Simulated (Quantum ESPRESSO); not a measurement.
**TePb (Fm-3m): functionals and potentials for phonons**

Wanted: the same phonon run on TePb (Fm-3m) at several levels.

Method: DFT LDA, scalar-relativistic, plane waves, GBRV ultrasoft pseudopotentials, in Quantum ESPRESSO 7.5.

The experiments to compare with:

For PbTe, rocksalt (melt-grown single-crystal fragment, about 42 um across, 125 K), “Correlated local dipoles in PbTe” (2017, arxiv:1709.02863) gives, by single-crystal x-ray diffraction: lattice constant a (cubic lattice constant a at 125 K) 6.4397 ± 0.0001 Å.

“Lattice Properties of PbX (X = S, Se, Te): Experimental Studies and ab initio Calculations Including Spin-Orbit Effects” (2008, arxiv:0808.3152) quotes from earlier work for PbTe, rock salt (bulk crystal, 5 K): infrared mode (TO at Gamma) 18 cm⁻¹ [soft, strongly anharmonic mode near a ferroelectric instability].

Most raw output is cut from this account.

### Step 1. The structure

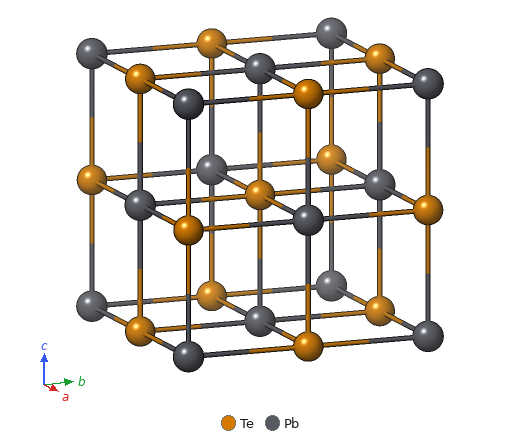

The starting structure, seen slightly off an axis (tellurium orange, lead dark grey). This picture shows the conventional cell, with its axes. Some periodic images of atoms are drawn too.

Coordinates:

```cif
data_structure
_symmetry_space_group_name_H-M 'Fm-3m'
_symmetry_Int_Tables_number 225
_cell_length_a 6.4620
_cell_length_b 6.4620
_cell_length_c 6.4620
_cell_angle_alpha 90.000
_cell_angle_beta 90.000
_cell_angle_gamma 90.000
_cell_volume 269.84
loop_
_atom_site_label
_atom_site_type_symbol
_atom_site_symmetry_multiplicity
_atom_site_Wyckoff_symbol
_atom_site_fract_x
_atom_site_fract_y
_atom_site_fract_z
_atom_site_occupancy
Te1 Te 4 b 0.00000 0.50000 0.00000 1
Pb1 Pb 4 a 0.00000 0.00000 0.00000 1
```

### Step 2. A first look

Before anything dear is run, a loose run with smearing shows whether this is a metal and how far the cell is from rest.

probe.in

```
&CONTROL
  calculation = 'scf'
  prefix      = 'x'
  outdir      = './tmp'
  pseudo_dir  = './pseudo'
  tprnfor     = .true.
  tstress     = .true.
  verbosity   = 'high'
/
&SYSTEM
  ibrav       = 2
  celldm(1)   = 12.21141022
  nat         = 2
  ntyp        = 2
  ecutwfc     = 40.0
  ecutrho     = 240.0
  occupations = 'smearing'
  smearing    = 'gaussian'
  degauss     = 0.01
/
&ELECTRONS
  conv_thr         = 1.0d-07
  mixing_beta      = 0.7
  electron_maxstep = 100
/
ATOMIC_SPECIES
 Te    127.6000  Te.upf
 Pb    207.2000  Pb.upf
ATOMIC_POSITIONS crystal
 Te     0.500000000   0.500000000   0.500000000
 Pb     0.000000000   0.000000000   0.000000000
K_POINTS automatic
 6 6 6 0 0 0
```

Run with:

```console
> OMP_NUM_THREADS=1 mpirun -n 4 pw.x -nk 4 -in probe.in > probe.out
```

Elapsed: 3.5 s, on 4 MPI ranks of Intel Xeon Platinum 8488C (Sapphire Rapids), shared host.

Read from the output:

```
volume per atom   : 33.73 Å³
pressure          : -1.832 GPa
gap on the k-mesh : 0.6235 eV
```

A gap of 0.62 eV opens on this mesh, so the crystal is taken as an insulator; the start stands at -1.8 GPa.

### Step 3. Relaxing the cell and atoms

The relaxation runs at a cutoff a fifth above that of the response, since stress converges more slowly with the basis than frequencies do. Forces and stress are brought to rest with tight thresholds.

relax.in

```
&CONTROL
  calculation   = 'vc-relax'
  prefix        = 'x'
  outdir        = './tmp'
  pseudo_dir    = './pseudo'
  tprnfor       = .true.
  tstress       = .true.
  forc_conv_thr = 2.0d-05
  etot_conv_thr = 1.0d-07
  nstep         = 40
/
&SYSTEM
  ibrav       = 2
  celldm(1)   = 12.21141022
  nat         = 2
  ntyp        = 2
  ecutwfc     = 48
  ecutrho     = 288.0
  occupations = 'fixed'
  nbnd        = 12
/
&ELECTRONS
  conv_thr         = 1.0d-11
  mixing_beta      = 0.7
  electron_maxstep = 100
/
&IONS
/
&CELL
  press_conv_thr = 0.2
/
ATOMIC_SPECIES
 Te    127.6000  Te.upf
 Pb    207.2000  Pb.upf
ATOMIC_POSITIONS crystal
 Te     0.500000000   0.500000000   0.500000000
 Pb     0.000000000   0.000000000   0.000000000
K_POINTS automatic
 8 8 8 0 0 0
```

Run with:

```console
> OMP_NUM_THREADS=1 mpirun -n 4 pw.x -nk 4 -in relax.in > relax.out
```

The job ended after 39 s (4 MPI ranks; 2.6 min of CPU time).

Step by step:

| step | energy less that of the first step (eV) | largest force (eV/Å) | pressure (GPa) | volume (Å³) |
| --- | --- | --- | --- | --- |
| 1 | 0.0000 | 0.0000 | -1.87 | 67.46 |
| 2 | -0.0066 | 0.0000 | -1.47 | 66.82 |
| 3 | -0.0135 | 0.0000 | -0.84 | 65.86 |
| 4 | -0.0164 | 0.0000 | 0.05 | 64.65 |
| 5 | -0.0164 | 0.0000 | 0.00 | 64.72 |
| 6 | -0.0164 | 0.0000 | 0.00 | 64.72 |
| 7 | -0.0158 | 0.0000 | -0.01 | 64.72 |

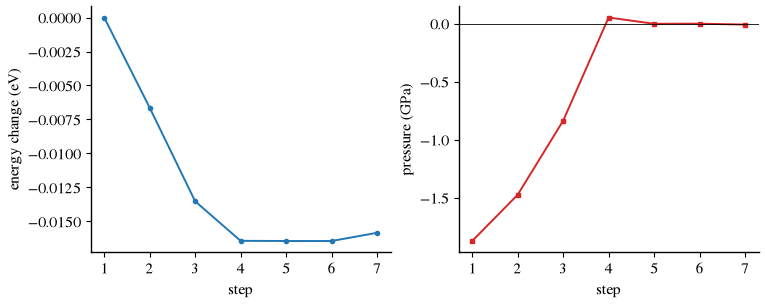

Energy and pressure along the relaxation.

| conventional cell, symmetrised | before | after | change |
| --- | --- | --- | --- |
| a (Å) | 6.462 | 6.373 | -1.4 % |
| b (Å) | 6.462 | 6.373 | -1.4 % |
| c (Å) | 6.462 | 6.373 | -1.4 % |
| volume (Å³/atom) | 33.73 | 32.36 | -4.1 % |

Final coordinates:

```cif
data_structure
_symmetry_space_group_name_H-M 'P 1'
_symmetry_Int_Tables_number 1
_cell_length_a 4.5065
_cell_length_b 4.5065
_cell_length_c 4.5065
_cell_angle_alpha 60.000
_cell_angle_beta 60.000
_cell_angle_gamma 60.000
_cell_volume 64.72
loop_
_atom_site_label
_atom_site_type_symbol
_atom_site_fract_x
_atom_site_fract_y
_atom_site_fract_z
_atom_site_occupancy
Te1 Te 0.50000 0.50000 0.50000 1
Pb2 Pb 0.00000 0.00000 0.00000 1
```

The last row of the table of steps is pw.x's closing run on a basis chosen anew for the final cell, so its energy can jump.

Read from the output:

```yaml
volume_per_atom: 32.36 Å³
pressure: -0.009 GPa
gap_on_the_k_mesh: 0.5297 eV
```

The volume changes by -4.1 % from the cell with which this run began.

### Step 4. Ground state

Perturbation theory inherits every error of the wavefunctions, so the threshold is set near the limit of the arithmetic. With a gap, occupations are fixed, which also allows the response to an electric field.

scf.in

```
&CONTROL
  calculation = 'scf'
  prefix      = 'x'
  outdir      = './tmp'
  pseudo_dir  = './pseudo'
  tprnfor     = .true.
  tstress     = .true.
/
&SYSTEM
  ibrav       = 2
  celldm(1)   = 12.0435533
  nat         = 2
  ntyp        = 2
  ecutwfc     = 40.0
  ecutrho     = 240.0
  occupations = 'fixed'
  nbnd        = 12
/
&ELECTRONS
  conv_thr         = 1.0d-12
  mixing_beta      = 0.7
  electron_maxstep = 100
/
ATOMIC_SPECIES
 Te    127.6000  Te.upf
 Pb    207.2000  Pb.upf
ATOMIC_POSITIONS crystal
 Te     0.500000000   0.500000000   0.500000000
 Pb     0.000000000   0.000000000   0.000000000
K_POINTS automatic
 8 8 8 0 0 0
```

Run with:

```console
> OMP_NUM_THREADS=1 mpirun -n 4 pw.x -nk 4 -in scf.in > scf.out
```

Elapsed: 7.4 s, on 4 MPI ranks.

This step gave:

```
pressure          : 0.019 GPa
gap on the k-mesh : 0.5296 eV
```

The cell stands at 0.019 GPa, close enough for phonons.

### Step 5. Linear response at Γ

At q = 0 one unit cell holds all displacements; symmetry groups them into irreducible representations that are solved one by one. The response to a field gives ε∞ and the Born charges, which polar modes need.

ph.in

```
phonons
&INPUTPH
  prefix = 'x'
  outdir = './tmp'
  fildyn = 'g.dyn'
  tr2_ph = 1.0d-18
  epsil  = .true.
/
0.000000000000 0.000000000000 0.000000000000
```

Run with:

```console
> OMP_NUM_THREADS=1 mpirun -n 4 ph.x -nk 4 -in ph.in > ph.out
```

It took 77 s on 4 MPI ranks; 5.1 min of CPU time.

Read from the output:

```
miss of the charge sum rule                                       : 0.06934 e
largest acoustic frequency at the zone centre before the sum rule : -4.76 cm⁻¹
highest optical zone-centre mode (no LO-TO term)                  : 42.66 cm⁻¹
lowest optical zone-centre mode                                   : 42.66 cm⁻¹
mean high-frequency dielectric constant                           : 36.66
largest Born charge in size (third of the trace)                  : 5.999 e
```

Born charge (rows field, columns displacement), before the sum rule (e), principal values of the symmetric part by kind of site:

| atom | atoms with these values | low | middle | high | mean |
| --- | --- | --- | --- | --- | --- |
| Te1 | 1 | -6.00 | -6.00 | -6.00 | -6.00 |
| Pb2 | 1 | 5.93 | 5.93 | 5.93 | 5.93 |

In full for Te1:

```
-6.00  0.00  0.00
 0.00 -6.00  0.00
 0.00  0.00 -6.00
```

High-frequency dielectric tensor:

```
36.66  0.00  0.00
 0.00 36.66  0.00
 0.00  0.00 36.66
```

The acoustic modes at Γ come out as far as 4.8 cm⁻¹ from zero, where they should vanish, a small numerical error; the Born charges miss their sum rule by 0.069 e, too much: mesh or cutoff is short for the field response.

### Step 6. Zone-centre analysis

A rigid shift of the crystal must cost nothing, but grids and finite bases break this; the acoustic sum rule is imposed before the matrix is diagonalised again. With Born charges the intensities follow, and the static dielectric tensor.

dynmat.in

```
&INPUT
  fildyn = 'g.dyn'
  asr    = 'simple'
  fileig = 'dynmat.eig'
  lperm  = .true.
/
```

Run with:

```console
> dynmat.x -in dynmat.in > dynmat.out
```

Run time: 0.64 s. Hardware: 1 thread.

Numbers from this step:

* highest optical zone-centre mode (no LO-TO term): 42.91 cm⁻¹
* lowest optical zone-centre mode: 42.91 cm⁻¹
* mean static dielectric constant: 222.7

Unit eigenvectors of the mass-weighted matrix after the sum rule; no LO-TO term. The modes at Γ (shares of kinetic energy by element, %):

| mode | frequency (cm⁻¹) | symmetry | Te % | Pb % |
| --- | --- | --- | --- | --- |
| 1 | 0.0 | acoustic | 38 | 62 |
| 2 | 0.0 | acoustic | 38 | 62 |
| 3 | 0.0 | acoustic | 38 | 62 |
| 4 | 42.9 | T1u | 62 | 38 |
| 5 | 42.9 | T1u | 62 | 38 |
| 6 | 42.9 | T1u | 62 | 38 |

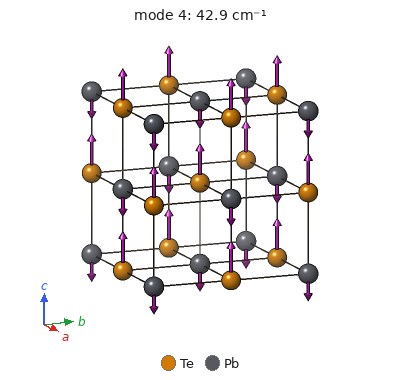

Displacement patterns of mode 4 at Γ; arrows are exaggerated. Some periodic images of atoms are drawn too.

Degenerate modes summed, no LO-TO term. Lines of the infrared spectrum (strongest = 100):

| position (cm⁻¹) | lines merged | label | IR intensity, relative |
| --- | --- | --- | --- |
| 43 | 3 | T1u | 100 |

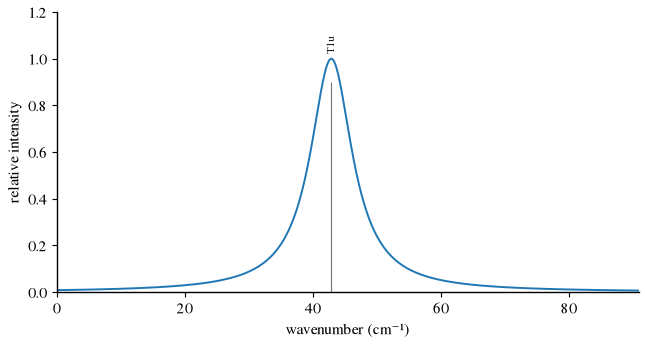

The infrared spectrum, broadened with Lorentzians of width 8 cm⁻¹; bars mark the lines.

Static dielectric tensor (ions relaxed, fixed cell):

```
222.7   0.0   0.0
  0.0 222.7   0.0
  0.0   0.0 222.7
```

The rule moves no optical mode by more than 0.3 cm⁻¹.

### Step 7. Modes along a direction of q (1 0 0)

A longitudinal polar mode sets up a macroscopic field that stiffens it; the term hangs on the direction from which q goes to zero.

dynmat.in

```
&INPUT
  fildyn = 'g.dyn'
  asr    = 'simple'
  fileig = 'dynmat.eig'
  q(1)   = 1.0
  q(2)   = 0.0
  q(3)   = 0.0
/
```

Run with:

```console
> dynmat.x -in dynmat.in > dynmat.out
```

Elapsed: 0.62 s, on 1 thread.

Numbers from this step:

- highest mode moved by the LO-TO term: 105.8 cm⁻¹

Zone-centre frequencies as printed; negative means imaginary. Modes:

| mode | frequency (cm⁻¹) |
| --- | --- |
| 1 | 0 |
| 2 | 0 |
| 3 | 0 |
| 4 | 42.91 |
| 5 | 42.91 |
| 6 | 105.8 |

The field moves one mode, from 43 to 106 cm⁻¹; the others stay.

### Step 8. Relaxation, PBE, GBRV ultrasoft

Each level has its own equilibrium cell, and frequencies belong to that cell.

The potential files change with the level, under the same file names as before.

This step: DFT PBE, scalar-relativistic, plane waves, GBRV ultrasoft pseudopotentials (Quantum ESPRESSO 7.5).

relax.in, as its differences from that of step 3:

```diff
@@ -13,3 +13,3 @@
   ibrav       = 2
-  celldm(1)   = 12.21141022
+  celldm(1)   = 12.0435533
   nat         = 2
```

Run with:

```console
> OMP_NUM_THREADS=1 mpirun -n 4 pw.x -nk 4 -in relax.in > relax.out
```

It took 45 s on 4 MPI ranks; 3 min of CPU time.

The steps of the relaxation:

| step | energy less that of the first step (eV) | largest force (eV/Å) | pressure (GPa) | volume (Å³) |
| --- | --- | --- | --- | --- |
| 1 | 0.0000 | 0.0000 | 4.12 | 64.72 |
| 2 | -0.0303 | 0.0000 | 2.98 | 66.09 |
| 3 | -0.0533 | 0.0000 | 1.85 | 67.62 |
| 4 | -0.0691 | 0.0000 | 0.36 | 69.95 |
| 5 | -0.0698 | 0.0000 | 0.03 | 70.55 |
| 6 | -0.0699 | 0.0000 | 0.00 | 70.60 |
| 7 | -0.0699 | 0.0000 | 0.00 | 70.60 |
| 8 | -0.0713 | 0.0000 | 0.00 | 70.60 |

| conventional cell, symmetrised | before | after | change |
| --- | --- | --- | --- |
| a (Å) | 6.373 | 6.561 | +2.9 % |
| b (Å) | 6.373 | 6.561 | +2.9 % |
| c (Å) | 6.373 | 6.561 | +2.9 % |
| volume (Å³/atom) | 32.36 | 35.30 | +9.1 % |

The relaxed structure:

```xyz
2
Lattice="-3.2804 0.0000 3.2804 0.0000 3.2804 3.2804 -3.2804 3.2804 0.0000" Properties=species:S:1:pos:R:3 pbc="T T T"
Te   -3.2804    3.2804    3.2804
Pb    0.0000    0.0000    0.0000
```

This step gave:

```
volume per atom   : 35.30 Å³
pressure          : 0.004 GPa
gap on the k-mesh : 0.8009 eV
```

The volume changes by +9.1 % from the cell with which this run began.

### Step 9. Self-consistent run for the response, PBE, GBRV ultrasoft

scf.in, as its differences from that of step 4:

```diff
@@ -10,3 +10,3 @@
   ibrav       = 2
-  celldm(1)   = 12.0435533
+  celldm(1)   = 12.39805544
   nat         = 2
```

Run with:

```console
> OMP_NUM_THREADS=1 mpirun -n 4 pw.x -nk 4 -in scf.in > scf.out
```

Elapsed: 6.8 s, on 4 MPI ranks.

This step gave:

| Quantity | Value |
| --- | --- |
| pressure | 0.033 GPa |
| gap on the k-mesh | 0.8010 eV |

### Step 10. Linear response at Γ, PBE, GBRV ultrasoft

It starts from a fresh copy of the ground state of step 9.

ph.in is that of step 5.

Run with:

```console
> OMP_NUM_THREADS=1 mpirun -n 4 ph.x -nk 4 -in ph.in > ph.out
```

Elapsed: 89 s, on 4 MPI ranks.

Read from the output:

| Item | Value |
| --- | --- |
| miss of the charge sum rule | 0.02515 e |
| largest acoustic frequency at the zone centre before the sum rule | 0.84 cm⁻¹ |
| highest optical zone-centre mode (no LO-TO term) | 20.82 cm⁻¹ |
| lowest optical zone-centre mode | 20.82 cm⁻¹ |
| mean high-frequency dielectric constant | 27.53 |
| largest Born charge in size (third of the trace) | 5.746 e |

Born charge (rows field, columns displacement), before the sum rule (e), principal values of the symmetric part by kind of site:

| atom | atoms with these values | low | middle | high | mean |
| --- | --- | --- | --- | --- | --- |
| Te1 | 1 | -5.75 | -5.75 | -5.75 | -5.75 |
| Pb2 | 1 | 5.72 | 5.72 | 5.72 | 5.72 |

In full for Pb2:

```
5.72 0.00 0.00
0.00 5.72 0.00
0.00 0.00 5.72
```

The acoustic modes at Γ come out as far as 0.8 cm⁻¹ from zero, where they should vanish, a small numerical error; the Born charges miss their sum rule by 0.025 e, which is fair.

### Step 11. Zone-centre analysis, PBE, GBRV ultrasoft

dynmat.in

```
&INPUT
  fildyn = 'g.dyn'
  asr    = 'simple'
  fileig = 'dynmat.eig'
  lperm  = .true.
/
```

Run with:

```console
> dynmat.x -in dynmat.in > dynmat.out
```

The job ended after 0.65 s (1 thread).

Read from the output:

| Quantity | Value |
| --- | --- |
| mean static dielectric constant | 697.0 |

Unit eigenvectors of the mass-weighted matrix after the sum rule; no LO-TO term. The modes at Γ (shares of kinetic energy by element, %):

| mode | frequency (cm⁻¹) | symmetry | Te % | Pb % |
| --- | --- | --- | --- | --- |
| 1 | 0.0 | acoustic | 38 | 62 |
| 2 | 0.0 | acoustic | 38 | 62 |
| 3 | 0.0 | acoustic | 38 | 62 |
| 4 | 20.8 | T1u | 62 | 38 |
| 5 | 20.8 | T1u | 62 | 38 |
| 6 | 20.8 | T1u | 62 | 38 |

With PBE and GBRV ultrasoft the highest optical mode lies at 21 cm⁻¹, -51.5 % from the first level, in a cell 9.1 % larger.

### Step 12. Check by a frozen phonon, PBE, GBRV ultrasoft

The atoms are moved along one mode, by 0.015 Å at most in any Cartesian component, and the restoring forces give its frequency without the response code: a check of the response kernel of this functional.

frozen.in

```
&CONTROL
  calculation = 'scf'
  prefix      = 'x'
  outdir      = './tmp'
  pseudo_dir  = './pseudo'
  tprnfor     = .true.
/
&SYSTEM
  ibrav       = 2
  celldm(1)   = 12.39805544
  nat         = 2
  ntyp        = 2
  ecutwfc     = 40.0
  ecutrho     = 240.0
  occupations = 'fixed'
  nbnd        = 12
/
&ELECTRONS
  conv_thr         = 1.0d-11
  mixing_beta      = 0.7
  electron_maxstep = 100
/
ATOMIC_SPECIES
 Te    127.6000  Te.upf
 Pb    207.2000  Pb.upf
ATOMIC_POSITIONS crystal
 Te     0.497713682   0.502286318   0.497713682
 Pb     0.001408071  -0.001408071   0.001408071
K_POINTS automatic
 8 8 8 0 0 0
```

Run with:

```console
> OMP_NUM_THREADS=1 mpirun -n 4 pw.x -nk 4 -in frozen.in > frozen.out
```

Elapsed: 8.2 s, on 4 MPI ranks.

Numbers from this step:

```yaml
gap_on_the_k_mesh: 0.8039 eV
frequency_from_the_forces: 21.6 cm⁻¹
frequency_from_linear_response: 20.8 cm⁻¹
```

The forces give 21.6 cm⁻¹ against 20.8 cm⁻¹ from linear response after the sum rule.

### Step 13. Relaxation, optB88-vdW, GBRV ultrasoft

The potential files stay those of the level before; they were made for another functional, which input_dft overrides.

This step: DFT optB88-vdW, scalar-relativistic, plane waves, GBRV ultrasoft pseudopotentials (Quantum ESPRESSO 7.5).

relax.in, as its differences from that of step 8:

```diff
@@ -18,2 +18,3 @@
   ecutrho     = 288.0
+  input_dft   = 'vdw-df-obk8'
   occupations = 'fixed'
```

Run with:

```console
> OMP_NUM_THREADS=1 mpirun -n 4 pw.x -nk 4 -in relax.in > relax.out
```

Wall time 73 s (4 MPI ranks).

Step by step:

| step | energy less that of the first step (eV) | largest force (eV/Å) | pressure (GPa) | volume (Å³) |
| --- | --- | --- | --- | --- |
| 1 | 0.0000 | 0.0000 | 3.98 | 64.72 |
| 2 | -0.0281 | 0.0000 | 2.85 | 66.04 |
| 3 | -0.0490 | 0.0000 | 1.72 | 67.51 |
| 4 | -0.0625 | 0.0000 | 0.24 | 69.76 |
| 5 | -0.0628 | 0.0000 | 0.02 | 70.14 |
| 6 | -0.0628 | 0.0000 | 0.00 | 70.17 |
| 7 | -0.0641 | 0.0000 | 0.00 | 70.17 |

| conventional cell, symmetrised | before | after | change |
| --- | --- | --- | --- |
| a (Å) | 6.373 | 6.547 | +2.7 % |
| b (Å) | 6.373 | 6.547 | +2.7 % |
| c (Å) | 6.373 | 6.547 | +2.7 % |
| volume (Å³/atom) | 32.36 | 35.08 | +8.4 % |

Final coordinates:

```xyz
2
Lattice="-3.2737 0.0000 3.2737 0.0000 3.2737 3.2737 -3.2737 3.2737 0.0000" Properties=species:S:1:pos:R:3 pbc="T T T"
Te   -3.2737    3.2737    3.2737
Pb    0.0000    0.0000    0.0000
```

Numbers from this step:

- volume per atom: 35.08 Å³
- pressure: 0.002 GPa
- gap on the k-mesh: 0.8312 eV

The volume changes by +8.4 % from the cell with which this run began.

### Step 14. Self-consistent run for the response, optB88-vdW, GBRV ultrasoft

scf.in, as its differences from that of step 9:

```diff
@@ -10,3 +10,3 @@
   ibrav       = 2
-  celldm(1)   = 12.39805544
+  celldm(1)   = 12.37277958
   nat         = 2
@@ -15,2 +15,3 @@
   ecutrho     = 240.0
+  input_dft   = 'vdw-df-obk8'
   occupations = 'fixed'
```

Run with:

```console
> OMP_NUM_THREADS=1 mpirun -n 4 pw.x -nk 4 -in scf.in > scf.out
```

Run time: 27 s. Hardware: 4 MPI ranks; 1.8 min of CPU time.

Numbers from this step:

```
pressure          : 0.032 GPa
gap on the k-mesh : 0.8311 eV
```

### Step 15. Zone-centre response, optB88-vdW, GBRV ultrasoft

It starts from a fresh copy of the ground state of step 14.

ph.in is that of step 10.

Run with:

```console
> OMP_NUM_THREADS=1 mpirun -n 4 ph.x -nk 4 -in ph.in > ph.out
```

It took 2.7 min on 4 MPI ranks; 11 min of CPU time.

Numbers from this step:

* miss of the charge sum rule: 0.02921 e
* largest acoustic frequency at the zone centre before the sum rule: 16.79 cm⁻¹
* highest optical zone-centre mode (no LO-TO term): 34.52 cm⁻¹
* lowest optical zone-centre mode: 34.52 cm⁻¹
* mean high-frequency dielectric constant: 27.99
* largest Born charge in size (third of the trace): 5.860 e

Born charge (rows field, columns displacement), before the sum rule (e), principal values of the symmetric part by kind of site:

| atom | atoms with these values | low | middle | high | mean |
| --- | --- | --- | --- | --- | --- |
| Te1 | 1 | -5.86 | -5.86 | -5.86 | -5.86 |
| Pb2 | 1 | 5.83 | 5.83 | 5.83 | 5.83 |

In full for Te1:

```
-5.86  0.00  0.00
 0.00 -5.86  0.00
 0.00  0.00 -5.86
```

The acoustic modes at Γ come out as far as 16.8 cm⁻¹ from zero, where they should vanish, a sizeable error of basis and grid or of the response kernel of this functional; the Born charges miss their sum rule by 0.029 e, which is fair.

### Step 16. Modes with the sum rule, optB88-vdW, GBRV ultrasoft

dynmat.in is that of step 11.

Run with:

```console
> dynmat.x -in dynmat.in > dynmat.out
```

The job ended after 0.64 s (1 thread).

This step gave:

```
highest optical zone-centre mode (no LO-TO term) : 27.66 cm⁻¹
lowest optical zone-centre mode                  : 27.66 cm⁻¹
mean static dielectric constant                  : 424.6
```

Unit eigenvectors of the mass-weighted matrix after the sum rule; no LO-TO term. The modes at Γ (shares of kinetic energy by element, %):

| mode | frequency (cm⁻¹) | symmetry | Te % | Pb % |
| --- | --- | --- | --- | --- |
| 1 | 0.0 | acoustic | 38 | 62 |
| 2 | 0.0 | acoustic | 38 | 62 |
| 3 | 0.0 | acoustic | 38 | 62 |
| 4 | 27.7 | T1u | 62 | 38 |
| 5 | 27.7 | T1u | 62 | 38 |
| 6 | 27.7 | T1u | 62 | 38 |

With optB88-vdW and GBRV ultrasoft the highest optical mode lies at 28 cm⁻¹, -35.5 % from the first level, in a cell 8.4 % larger.

[end of part 1 of 2]

[Host names and launcher messages were left out of these logs when they were recorded.]

[Logs are printed without paths, hosts, clocks, repeated set-up lines and the standing remarks that a program may print on its own settings, such as how far it seeks lower states.]

[Hosts, paths, dates, database ids (printed as entryN), source tags and the programs' standing remarks are cut or masked in the printed files.]
